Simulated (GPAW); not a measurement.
# Electron bands of K₂S

K₂S (space group Fm3̄m, No. 225), with a = 7.391 Å. These bands were taken from a PBE calculation by GPAW (a plane-wave cutoff of 450 eV). Dots are the computed points. Zero is the top of the valence band.

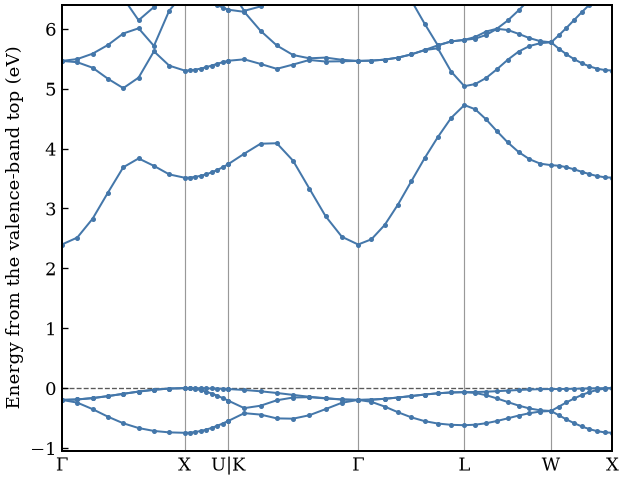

**Where on the path does the valence band peak?** At X.

**Where does the lowest empty state lie?** At Γ.

**Is the gap on this path direct, and how large is it?** Indirect, 2.40 eV; the smallest vertical gap is 2.60 eV.

PBE as a rule gives too small a gap, so the measured one is probably larger.

Wall times in the study that this comes from, which may hold more runs than are used here (GPAW, PBE, K2S, 3 atoms, cutoff 450 eV), all on 4 MPI ranks of Arm Neoverse V1, shared host:

| run | k-mesh | wall time |
| --- | --- | --- |
| SCF | 6×6×6 | 12 s |
| bands | – | 35 s |

Each time is that of one step. Some steps read the files of earlier runs, which need not all be listed here.
